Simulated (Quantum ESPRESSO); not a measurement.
# Atoms in YZn

YZn (space group Pm3̄m, No. 221), with a = 3.520 Å. This is the relaxed structure, by PBEsol in Quantum ESPRESSO.

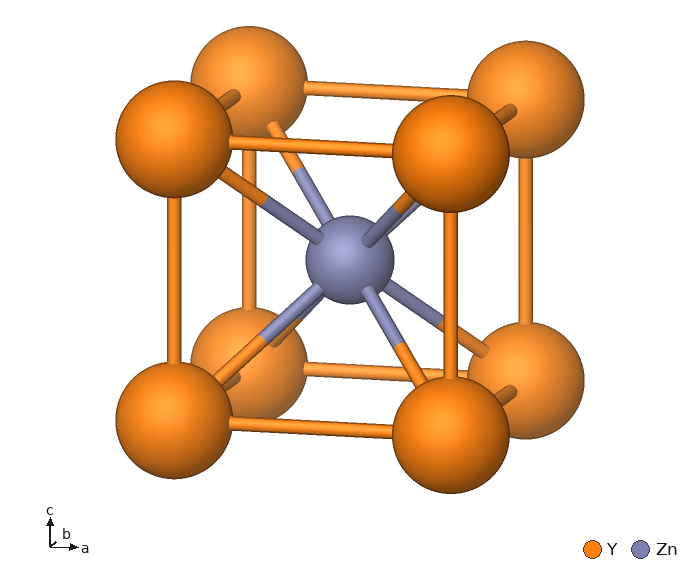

Around each Y lie eight Zn and six Y, eight at 3.05 Å and six at 3.52 Å. Each Zn has eight Y neighbours, 3.05 Å away, at the corners of a regular cube.

With 1 formula unit in a cell of 43.6 Å³ the density is 5.87 g/cm³. The relaxed cell's volume is 4.1 % smaller than the measured one.

The run (Quantum ESPRESSO's pw.x, cell relaxation, PBEsol, YZn, 2 atoms, k-mesh 9×9×9, cutoff 1142.9 eV) took 48 s on 4 MPI ranks of Arm Neoverse V1, shared host.

[This study's Quantum ESPRESSO runs used version 7.5.]
